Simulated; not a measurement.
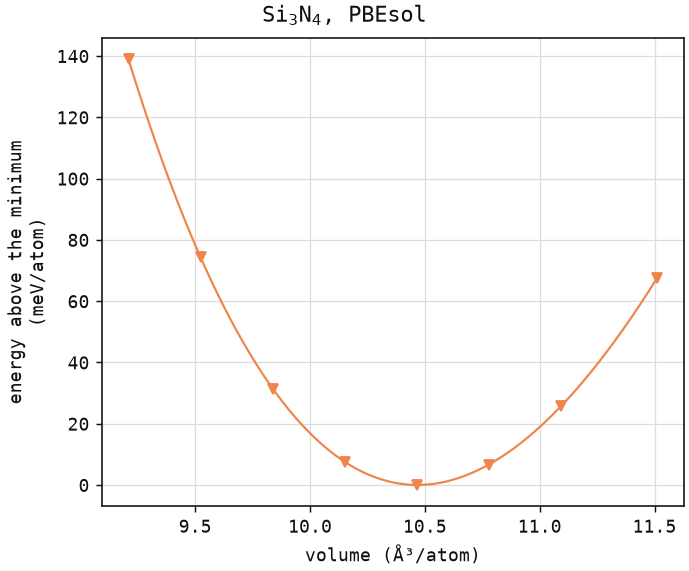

Plotted: energy above the minimum against volume for Si₃N₄, space group P6_3/m (No. 176).

Starting cell:
```
CELL_PARAMETERS angstrom
7.62407 0.00000 0.00000
-3.81203 6.60264 0.00000
0.00000 0.00000 2.91059
ATOMIC_POSITIONS crystal
Si 0.76757 0.17393 0.25000
Si 0.59364 0.76757 0.75000
Si 0.82607 0.59364 0.25000
Si 0.23243 0.82607 0.75000
Si 0.40636 0.23243 0.25000
Si 0.17393 0.40636 0.75000
N 0.02963 0.33000 0.25000
N 0.69963 0.02963 0.75000
N 0.67000 0.69963 0.25000
N 0.97037 0.67000 0.75000
N 0.30037 0.97037 0.25000
N 0.33000 0.30037 0.75000
N 0.66667 0.33333 0.25000
N 0.33333 0.66667 0.75000
```

Calculation: third-order Birch-Murnaghan fit to density functional energies at scaled volumes of the given relaxed cell, shape and atoms relaxed at each volume; energies count from the fitted minimum; plane waves with PAW datasets, Γ-centred k mesh. Level: PBEsol, no spin polarisation.

- wave cutoff: 420 eV
- k mesh: 6×6×8
- occupations: Gaussian
- smearing width: 0.02 eV

What equilibrium volume and bulk modulus follow from the curve?

Answer. A third-order Birch–Murnaghan fit gives V0 = 10.47 Å³/atom, B0 = 241 GPa and B′ = 3.7.

The computed values:

```tsv
volume (Å³/atom)	energy above the minimum (meV/atom)
9.210	138.9
9.524	74.3
9.838	31.5
10.151	7.5
10.465	0.0
10.779	6.7
11.093	25.8
11.512	67.6
```

Wall times with 14 atoms in the input, where recorded: PBEsol fixed-volume relaxation (7 runs), 16 to 24 s each; PBEsol cell relaxation, 23 s. They ran on 4 threads of AMD EPYC 7R43 (Zen 3). The times give a sense of scale, and aren't a controlled comparison. The hosts were shared, so the times are rough. The program was a development build.
